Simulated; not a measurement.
In doubt: masses and optical values from hybrid runs of this build are listed as unsure (in some of the runs), which bears on the screening that GW takes from such a start.

The crystal is Cs2SnBr6 (Fm-3m).

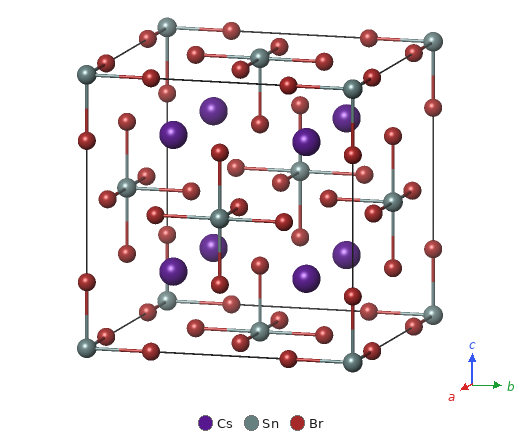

The structure (caesium purple, tin teal, bromine red). Some periodic images of atoms are drawn too.

```
Cs Sn Br
1.0
     0.00000    5.41325    5.41325
     5.41325    0.00000    5.41325
     5.41325    5.41325    0.00000
Cs Sn Br
2 1 6
Direct
  0.75000 0.75000 0.75000
  0.25000 0.25000 0.25000
  0.00000 0.00000 0.00000
  0.24148 0.24148 0.75852
  0.75852 0.75852 0.24148
  0.75852 0.24148 0.24148
  0.24148 0.75852 0.24148
  0.24148 0.75852 0.75852
  0.75852 0.24148 0.75852
```

Geometry: measured lattice cell, ions relaxed with LDA; the structure entry is the Materials Project's. The runs that relaxed it are not among those shown. Spin-orbit coupling is left out unless a run names it. PAW set soft_2, made with PBE.

Gaps computed with an electronic-structure code without a self-energy: HSE06 2.49 eV and PBE0 3.21 eV.

Q: What gap should G0W0 on HSE06 give (2×2×2 mesh, 440 empty bands, screening to 72 eV, default PAW files)?

About 3.83 eV: on its mesh the run moves the gap from 2.49 eV by +1.34 eV. Among the scalar-relativistic levels given, PBE0 is nearest (−0.62 eV). Bands and cutoff are finite, so the gap is not at the basis limit. The miss can reach some tenths of an eV and take either sign; the mesh is an error of its own. The 2×2×2 mesh is coarse for this cell (its supercell is 15 Å along the shortest edge). The RPA ε∞ on it, from the HSE06 start, is 3.03; such meshes misread the long-range screening, most where the gap is narrow. The many-body steps are scalar-relativistic: spin-orbit coupling is not in them.

What the underlying runs cost (Cs2SnBr6, 9 atoms, k-mesh 2×2×2, cutoff 420 eV), all on 1 × NVIDIA GB200 (shared by up to 2 runs) with 24 threads of Arm Neoverse V2, shared host:

| run | level | empty bands | screening cutoff | frequencies | wall time |
| --- | --- | --- | --- | --- | --- |
| SCF and bands | HSE06 | – | – | – | 5.3 s |
| G0W0 | HSE06 | 440 | 72 eV | contour deformation | 14 s |
| SCF and bands | PBE0 | – | – | – | 5.7 s |

[Paths, hosts, dates, memory and timing lines, banners, echoed tables and standing remarks are left out of the program output.]

[Logs are printed without paths, hosts, clocks, repeated set-up lines and the standing remarks that a program may print on its own settings, such as how far it seeks lower states.]

[Runs of the session that timed out or met a known fault of the program may be left out.]

[Cells called generated may have been cut or substituted from an entry of the Crystallography Open Database or the Materials Project.]

[Hosts, paths, dates, database ids (printed as entryN), source tags and the programs' standing remarks are cut or masked in the printed files.]
